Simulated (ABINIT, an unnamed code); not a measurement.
# KF (Carobbiite): elastic constants by linear response, part 2 of 3

How stiff is KF (Carobbiite), and how do its ions respond?

ABINIT 10.8.3; DFT LDA, scalar-relativistic, plane waves, PseudoDojo norm-conserving pseudopotentials.

So far. Step 3 (Relaxing the cell and atoms): The volume changes by -10.1 % in this run and stands -10.1 % from the first cell. The relaxed cell has a = 5.158 Å (conventional setting).

### Step 6. Linear response at Γ

The derivative of the wavefunctions by k comes first, since the response to a field is built on it; then the field and the displacements that symmetry doesn't supply are solved at q = 0. Strain perturbations add the elastic tensor; with an inversion centre the piezoelectric one vanishes.

It reads the wavefunctions written in step 4.

Contents of dfpt_gamma.abi:

```
ndtset 2

# common to the responses
getwfk_filepath "gso_WFK"
kptopt 2
nqpt 1
qpt 0.0 0.0 0.0
asr 0
chneut 0

# d/dk
rfelfd1 2
rfdir1 1 1 1
iscf1 -3
tolwfr1 1.0d-20

# displacements, field, strain
rfphon2 1
rfatpol2 1 2
rfdir2 1 1 1
rfelfd2 3
getddk2 1
rfstrs2 3
tolvrs2 1.0d-10
prtwf2 0

# basis, mesh and filling
ecut 42.0
ecutsm 3.0
ngkpt 8 8 8
nshiftk 1
shiftk 0.0 0.0 0.0
istwfk *1
occopt 1
nband 8
nstep 100
diemac 9.0
prtebands 0
prtgsr 0

# cell and atoms
acell 3*1.0 Angstrom
rprim 
    -2.579138471 0.0 2.579138471
    0.0 2.579138471 2.579138471
    -2.579138471 2.579138471 0.0
ntypat 2
znucl 19 9
natom 2
typat 1 2
xred 
    0.0 0.0 0.0
    0.5 0.5 0.5
pp_dirpath "./pseudo"
pseudos "K.upf, F.upf"
```

On the command line:

```bash
$ OMP_NUM_THREADS=1 mpirun -n 2 abinit dfpt_gamma.abi > dfpt_gamma.log
```

Numbers of over 12 decimals in the logs are rounded to 6 here.

dfpt_gamma.abo, the main output file:

```text
[banners, grids, parts of the stress and lines that vanish by symmetry left out]
- input  file    -> dfpt_gamma.abi
- output file    -> dfpt_gamma.abo
- root for input  files -> dfpt_gammai
[...]
DATASET    1 : space group Fm -3 m (#225); Bravais cF (face-center cubic)
[...]
nfft =       91125          nkpt =         260
[...]
DATASET    2 : space group Fm -3 m (#225); Bravais cF (face-center cubic)
[...]
nfft =       91125          nkpt =         260
[...]
== DATASET  1 ==================================================================
[...]
cutoff_energies: {ecut:  42.0, pawecutdg:  -1.0, }
[...]
-  9.00000   7.00000  201202                  znucl, zion, pspdat
[...]
Perturbation : derivative vs k along direction   1
[...]
-ETOT  1  -19.183121042678     -1.918E+01 2.693E+00 0.000E+00
 ETOT  2  -19.256242430148     -7.312E-02 9.261E-02 0.000E+00
 ETOT  3  -19.256875820450     -6.334E-04 1.440E-04 0.000E+00
 ETOT  4  -19.256884096174     -8.276E-06 2.357E-05 0.000E+00
 ETOT  5  -19.256884232634     -1.365E-07 9.278E-08 0.000E+00
[...]
At SCF step   14   max residual=  9.97E-21 < tolwfr=  1.00E-20 =>converged.
[...]
Perturbation : derivative vs k along direction   2
[...]
-ETOT  1  -19.183197139582     -1.918E+01 2.693E+00 0.000E+00
[...]
At SCF step   14   max residual=  9.97E-21 < tolwfr=  1.00E-20 =>converged.
[...]
Perturbation : derivative vs k along direction   3
[...]
-ETOT  1  -19.183121041213     -1.918E+01 2.693E+00 0.000E+00
[...]
At SCF step   14   max residual=  9.97E-21 < tolwfr=  1.00E-20 =>converged.
[...]
1        1       0.7305690950   -0.0000000000
     1        2      -0.3652845475    0.0000000000
     1        3      -0.3652845475   -0.0000000000
     2        1      -0.3652845475    0.0000000000
     2        2       0.7305690950   -0.0000000000
     2        3       0.3652845475   -0.0000000000
     3        1      -0.3652845475   -0.0000000000
     3        2       0.3652845475   -0.0000000000
     3        3       0.7305690951    0.0000000000
[...]
== DATASET  2 ==================================================================
[...]
cutoff_energies: {ecut:  42.0, pawecutdg:  -1.0, }
[...]
Perturbation : displacement of atom   1   along direction   1
[...]
-ETOT  1   3.080641     -1.523E+03 4.608E+00 3.690E+02
[...]
At SCF step   11       vres2   =  6.95E-12 < tolvrs=  1.00E-10 =>converged.
[...]
Perturbation : displacement of atom   2   along direction   1
[...]
-ETOT  1   4.155332     -4.600E+03 7.834E+00 2.709E+03
[...]
At SCF step   10       vres2   =  8.82E-12 < tolvrs=  1.00E-10 =>converged.
[...]
Perturbation : homogeneous electric field along direction   1
[...]
-ETOT  1  -22.338911247792     -2.234E+01 4.772E-01 1.093E+04
[...]
At SCF step   10       vres2   =  7.18E-11 < tolvrs=  1.00E-10 =>converged.
[...]
-ETOT  1   17.651280484338     -3.966E+01 8.849E+01 4.996E+04
[...]
At SCF step   11       vres2   =  1.00E-11 < tolvrs=  1.00E-10 =>converged.
[...]
-ETOT  1   17.650885862009     -3.966E+01 8.849E+01 4.995E+04
[...]
-ETOT  1   17.651542442989     -3.966E+01 8.849E+01 4.996E+04
[...]
-ETOT  1  0.665948     -2.871E+01 1.099E+01 1.751E+03
[...]
-ETOT  1  0.665972     -2.871E+01 1.099E+01 1.751E+03
[...]
At SCF step   10       vres2   =  3.05E-11 < tolvrs=  1.00E-10 =>converged.
[...]
-ETOT  1  0.665934     -2.871E+01 1.099E+01 1.751E+03
[...]
ETOT  9  0.106820     -2.441E-12 4.028E-14 1.361E-10
 ETOT 10  0.106820     -1.847E-13 1.401E-16 3.081E-11
 At SCF step   10       vres2   =  3.08E-11 < tolvrs=  1.00E-10 =>converged.
[...]
Dielectric tensor, in cartesian coordinates,
[...]
1    4   1    4         2.0953249692        -0.0000000000
   1    4   2    4         0.0000000000        -0.0000000000
   1    4   3    4         0.0000000000        -0.0000000000
   2    4   1    4         0.0000000000        -0.0000000000
   2    4   2    4         2.0953249692        -0.0000000000
   2    4   3    4         0.0000000000        -0.0000000000
   3    4   1    4         0.0000000000        -0.0000000000
   3    4   2    4         0.0000000000        -0.0000000000
   3    4   3    4         2.0953249692        -0.0000000000
  Effective charges, in cartesian coordinates,
[...]
1    1   1    4         1.1508364545         0.0000000000
   2    1   1    4         0.0000000000         0.0000000000
   3    1   1    4        -0.0000000000         0.0000000000
   1    2   1    4        -1.1508467536         0.0000000000
   2    2   1    4        -0.0000000000         0.0000000000
[...]
Effective charges, in cartesian coordinates,
[...]
Rigid-atom elastic tensor , in cartesian coordinates,
[...]
Rigid-atom proper piezoelectric tensor, in cartesian coordinates,
[...]
2    4   2    6         0.0000000000         0.0000000000
   2    4   3    6         0.0000000000         0.0000000000
   3    4   1    5         0.0000000000         0.0000000000
   3    4   2    5         0.0000000000         0.0000000000
   3    4   3    5         0.0000000000         0.0000000000
   3    4   1    6         0.0000000000         0.0000000000
   3    4   2    6         0.0000000000         0.0000000000
   3    4   3    6         0.0000000000         0.0000000000
  Phonon wavevector (reduced coordinates) :  0.00000  0.00000  0.00000
 Phonon energies in Hartree :
[...]
Phonon frequencies in cm-1    :
-  6.308685E-01  6.308686E-01  6.308688E-01  2.109690E+02  2.109690E+02
-  2.109690E+02
  Phonon at Gamma, with non-analyticity in the
[...]
Phonon energies in Hartree :
[...]
Phonon frequencies in cm-1    :
-  6.308685E-01  6.308686E-01  6.308689E-01  2.109690E+02  2.109690E+02
-  3.397124E+02
  Phonon at Gamma, with non-analyticity in the
[...]
Phonon energies in Hartree :
[...]
Phonon frequencies in cm-1    :
-  6.308685E-01  6.308687E-01  6.308688E-01  2.109690E+02  2.109690E+02
-  3.397124E+02
  Phonon at Gamma, with non-analyticity in the
[...]
Phonon energies in Hartree :
[...]
Phonon frequencies in cm-1    :
-  6.308686E-01  6.308686E-01  6.308688E-01  2.109690E+02  2.109690E+02
-  3.397124E+02
[...]
fcart2     0.0000000000E+00  0.0000000000E+00  0.0000000000E+00
           strten2     0.0000000000E+00  0.0000000000E+00  0.0000000000E+00
================================================================================
```

This step gave:

```yaml
miss_of_the_charge_sum_rule: 1.03e-5 e
largest_acoustic_frequency_at_the_zone_centre_before_the_sum_rule: 0.63 cm⁻¹
highest_optical_zone_centre_mode_no_lo_to_term: 211.0 cm⁻¹
lowest_optical_zone_centre_mode: 211.0 cm⁻¹
mean_high_frequency_dielectric_constant: 2.095
largest_born_charge_in_size_third_of_the_trace: 1.151 e
```

Born charge (rows field, columns displacement), before the sum rule (e), principal values of the symmetric part by kind of site:

```csv
atom,atoms with these values,low,middle,high,mean
K1,1,1.15,1.15,1.15,1.15
F2,1,-1.15,-1.15,-1.15,-1.15
```

In full for K1:

```
1.15 0.00 0.00
0.00 1.15 0.00
0.00 0.00 1.15
```

High-frequency dielectric tensor:

```
2.10 0.00 0.00
0.00 2.10 0.00
0.00 0.00 2.10
```

The acoustic modes at Γ come out as far as 0.6 cm⁻¹ from zero, where they should vanish, a small numerical error; the Born charges miss their sum rule by 1.0e-5 e, which is good.

### Step 7. Modes with the sum rule

anaddb reads the merged derivatives, imposes the acoustic sum rule and charge neutrality, and adds the LO-TO term along chosen directions. Relaxed-ion constants follow from the clamped ones, the internal strain and the force constants.

Contents of anaddb.abi:

```
ddb_filepath "gamma_DDB"
output_file "anaddb.abo"
outdata_prefix "anaddb"
asr 1
chneut 1
enunit 2
eivec 1
nph1l 1
qph1l 0.0 0.0 0.0 1.0
dieflag 3
nph2l 3
qph2l 
    1.0 0.0 0.0 0.0
    0.0 0.0 1.0 0.0
    1.0 1.0 1.0 0.0
elaflag 3
instrflag 1
```

Contents of mrgddb.in:

```
gamma_DDB
merged
2
dfpt_gammao_DS2_DDB
gso_DDB
```

On the command line:

```bash
$ mrgddb < mrgddb.in > mrgddb.log
$ OMP_NUM_THREADS=1 anaddb anaddb.abi > anaddb.log
```

anaddb.abo, the main output file:

```text
[banners, grids, parts of the stress and lines that vanish by symmetry left out]
-outvars_anaddb: echo values of input variables ----------------------

 Flags :
[...]
Dielectric Tensor and Effective Charges
[...]
Effective charge tensors after
[...]
Phonon wavevector (reduced coordinates) :  0.00000  0.00000  0.00000
 Phonon energies in Hartree :
[...]
Phonon energies in meV     :
-  0.000000E+00  0.000000E+00  0.000000E+00  2.615669E+01  2.615669E+01
-  2.615669E+01
 Phonon frequencies in cm-1    :
-  0.000000E+00  0.000000E+00  0.000000E+00  2.109680E+02  2.109680E+02
-  2.109680E+02
 Phonon frequencies in Thz     :
-  0.000000E+00  0.000000E+00  0.000000E+00  6.324660E+00  6.324660E+00
-  6.324660E+00
 Phonon energies in Kelvin  :
-  0.000000E+00  0.000000E+00  0.000000E+00  3.035358E+02  3.035358E+02
-  3.035358E+02
[...]
-  1  0.00000000E+00  0.00000000E+00 -3.07287074E-03
-     0.00000000E+00  0.00000000E+00  0.00000000E+00
-  2  0.00000000E+00  0.00000000E+00 -3.07286886E-03
-     0.00000000E+00  0.00000000E+00  0.00000000E+00
[...]
-  1  0.00000000E+00 -3.07287074E-03  0.00000000E+00
-     0.00000000E+00  0.00000000E+00  0.00000000E+00
-  2  0.00000000E+00 -3.07286886E-03  0.00000000E+00
-     0.00000000E+00  0.00000000E+00  0.00000000E+00
[...]
-  1  3.07287074E-03  0.00000000E+00  0.00000000E+00
-     0.00000000E+00  0.00000000E+00  0.00000000E+00
-  2  3.07286886E-03  0.00000000E+00  0.00000000E+00
-     0.00000000E+00  0.00000000E+00  0.00000000E+00
[...]
-  1  0.00000000E+00  2.15232009E-07 -2.14202057E-03
-     0.00000000E+00  0.00000000E+00  0.00000000E+00
-  2  0.00000000E+00 -4.42943059E-07  4.40823438E-03
-     0.00000000E+00  0.00000000E+00  0.00000000E+00
[...]
-  1  0.00000000E+00  2.14202057E-03  2.15232126E-07
-     0.00000000E+00  0.00000000E+00  0.00000000E+00
-  2 -1.90191789E-07 -4.40823437E-03 -4.42943299E-07
-     0.00000000E+00  0.00000000E+00  0.00000000E+00
[...]
-  1  2.14202058E-03  0.00000000E+00  0.00000000E+00
-     0.00000000E+00  0.00000000E+00  0.00000000E+00
-  2 -4.40823439E-03  1.90192348E-07  0.00000000E+00
-     0.00000000E+00  0.00000000E+00  0.00000000E+00
[...]
-     1          0.000000     0.000000    -0.000000     0.000000
-     2          0.000000    -0.000000    -0.000000     0.000000
-     3          0.000000     0.000000    -0.000000     0.000000
-     4          0.000002     0.000155    -1.538084     1.538084
-     5          0.000066     1.538084     0.000155     1.538084
-     6          1.538084    -0.000066     0.000002     1.538084
[...]
-   1     Real    0.0000E+00  0.0000E+00  0.0000E+00  0.0000E+00  0.0000E+00  0.0000E+00  0.0000E+00
[...]
-   2     Real    0.0000E+00  0.0000E+00  0.0000E+00  0.0000E+00  0.0000E+00  0.0000E+00  0.0000E+00
[...]
-   3     Real    0.0000E+00  0.0000E+00  0.0000E+00  0.0000E+00  0.0000E+00  0.0000E+00  0.0000E+00
[...]
-   4     Real    0.0000E+00  5.7374E-13  5.6826E-05  0.0000E+00 -7.1811E-11 -5.7099E-09  5.6826E-05
[...]
-   5     Real    1.0578E-13  5.6826E-05  5.7374E-13  2.4517E-09  2.4635E-13  5.7099E-09  5.6826E-05
[...]
-   6     Real    5.6826E-05  1.0578E-13  0.0000E+00 -2.4517E-09  7.1565E-11  0.0000E+00  5.6826E-05
[...]
Phonon at Gamma, with non-analyticity in the
[...]
Phonon energies in Hartree :
[...]
Phonon energies in meV     :
-  0.000000E+00  0.000000E+00  0.000000E+00  2.615669E+01  2.615669E+01
-  4.211885E+01
 Phonon frequencies in cm-1    :
-  0.000000E+00  0.000000E+00  0.000000E+00  2.109680E+02  2.109680E+02
-  3.397114E+02
 Phonon frequencies in Thz     :
-  0.000000E+00  0.000000E+00  0.000000E+00  6.324660E+00  6.324660E+00
-  1.018429E+01
 Phonon energies in Kelvin  :
-  0.000000E+00  0.000000E+00  0.000000E+00  3.035358E+02  3.035358E+02
-  4.887690E+02
[...]
-  1  0.00000000E+00  0.00000000E+00 -3.07287074E-03
-     0.00000000E+00  0.00000000E+00  0.00000000E+00
-  2  0.00000000E+00  0.00000000E+00 -3.07286886E-03
-     0.00000000E+00  0.00000000E+00  0.00000000E+00
[...]
Phonon at Gamma, with non-analyticity in the
[...]
Phonon energies in Hartree :
[...]
Phonon energies in meV     :
-  0.000000E+00  0.000000E+00  0.000000E+00  2.615669E+01  2.615669E+01
-  4.211885E+01
 Phonon frequencies in cm-1    :
-  0.000000E+00  0.000000E+00  0.000000E+00  2.109680E+02  2.109680E+02
-  3.397114E+02
 Phonon frequencies in Thz     :
-  0.000000E+00  0.000000E+00  0.000000E+00  6.324660E+00  6.324660E+00
-  1.018429E+01
 Phonon energies in Kelvin  :
-  0.000000E+00  0.000000E+00  0.000000E+00  3.035358E+02  3.035358E+02
-  4.887690E+02
[...]
Phonon at Gamma, with non-analyticity in the
[...]
Phonon energies in Hartree :
[...]
Phonon energies in meV     :
-  0.000000E+00  0.000000E+00  0.000000E+00  2.615669E+01  2.615669E+01
-  4.211885E+01
 Phonon frequencies in cm-1    :
-  0.000000E+00  0.000000E+00  0.000000E+00  2.109680E+02  2.109680E+02
-  3.397114E+02
 Phonon frequencies in Thz     :
-  0.000000E+00  0.000000E+00  0.000000E+00  6.324660E+00  6.324660E+00
-  1.018429E+01
 Phonon energies in Kelvin  :
-  0.000000E+00  0.000000E+00  0.000000E+00  3.035358E+02  3.035358E+02
-  4.887690E+02
[...]
-  1  8.84048569E-06 -3.07274418E-03 -2.64353082E-05
-     0.00000000E+00  0.00000000E+00  0.00000000E+00
-  2  8.84009242E-06 -3.07274269E-03 -2.64356798E-05
-     0.00000000E+00  0.00000000E+00  0.00000000E+00
[...]
-  1  3.07285106E-03  8.78414439E-06  6.55501857E-06
-     0.00000000E+00  0.00000000E+00  0.00000000E+00
-  2  3.07284957E-03  8.78452658E-06  6.55540213E-06
-     0.00000000E+00  0.00000000E+00  0.00000000E+00
[...]
-  1  2.77341727E-04  1.35680139E-03 -1.63414311E-03
-     0.00000000E+00  0.00000000E+00  0.00000000E+00
-  2 -5.70763583E-04 -2.79226942E-03  3.36303300E-03
-     0.00000000E+00  0.00000000E+00  0.00000000E+00
[...]
-  1  1.72682261E-03 -1.10359629E-03 -6.23226325E-04
-     0.00000000E+00  0.00000000E+00  0.00000000E+00
-  2 -3.55376551E-03  2.27117852E-03  1.28258699E-03
-     0.00000000E+00  0.00000000E+00  0.00000000E+00
[...]
Direction                     Dielectric constant
[...]
Elastic Tensor (clamped ion) (unit:10^2GP):
[...]
Elastic Tensor (relaxed ion) (unit:10^2GP):
[...]
-0.0000000   0.0000000  -0.0000000   0.0000000   7.3678390  -0.0000000
   0.0000000   0.0000000   0.0000000  -0.0000000  -0.0000000   7.3678389
-
```

This step gave:

```yaml
miss_of_the_charge_sum_rule: 1.00e-5 e
mean_static_dielectric_constant: 5.433
highest_mode_moved_by_the_lo_to_term: 339.7 cm⁻¹
```

No LO-TO term; unit eigenvectors of the mass-weighted matrix, from anaddb's displacements. Modes at Γ, with each element's share of the kinetic energy:

```csv
mode,frequency (cm⁻¹),symmetry,K %,F %
1,0.0,acoustic,67,33
2,0.0,acoustic,67,33
3,0.0,acoustic,67,33
4,211.0,T1u,33,67
5,211.0,T1u,33,67
6,211.0,T1u,33,67
```

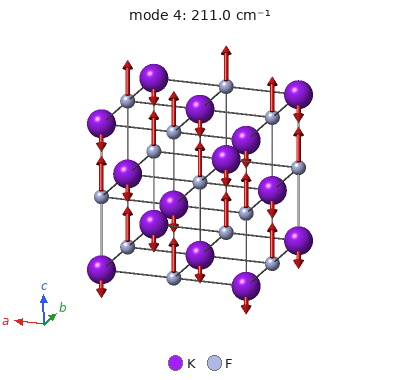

Displacement patterns of mode 4 at Γ; arrows are exaggerated. Some periodic images of atoms are drawn too.

Trace of the oscillator strength, degenerate modes summed. Infrared lines, with heights relative to the strongest:

```csv
position (cm⁻¹),lines merged,"IR intensity, relative"
211,3,100
```

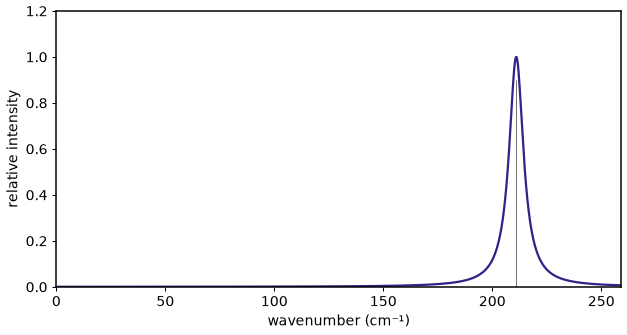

The infrared spectrum, broadened with Lorentzians of width 8 cm⁻¹; bars mark the lines.

Static dielectric tensor (ions relaxed, fixed cell):

```
5.43 0.00 0.00
0.00 5.43 0.00
0.00 0.00 5.43
```

C, clamped ions (GPa):

```
96.71 17.44 17.44  0.00  0.00  0.00
17.44 96.71 17.44  0.00  0.00  0.00
17.44 17.44 96.71  0.00  0.00  0.00
 0.00  0.00  0.00 13.57  0.00  0.00
 0.00  0.00  0.00  0.00 13.57  0.00
 0.00  0.00  0.00  0.00  0.00 13.57
```

C, relaxed ions (GPa):

```
96.71 17.44 17.44  0.00  0.00  0.00
17.44 96.71 17.44  0.00  0.00  0.00
17.44 17.44 96.71  0.00  0.00  0.00
 0.00  0.00  0.00 13.57  0.00  0.00
 0.00  0.00  0.00  0.00 13.57  0.00
 0.00  0.00  0.00  0.00  0.00 13.57
```

The rule moves no optical mode by more than 0.1 cm⁻¹.

(Continued in part 3 of 3.)

[Host names and launcher messages were left out of these logs when they were recorded.]

[Logs are printed without paths, hosts, clocks, repeated set-up lines and the standing remarks that a program may print on its own settings, such as how far it seeks lower states.]

[Hosts, paths, dates, database ids (printed as entryN), source tags and the programs' standing remarks are cut or masked in the printed files.]
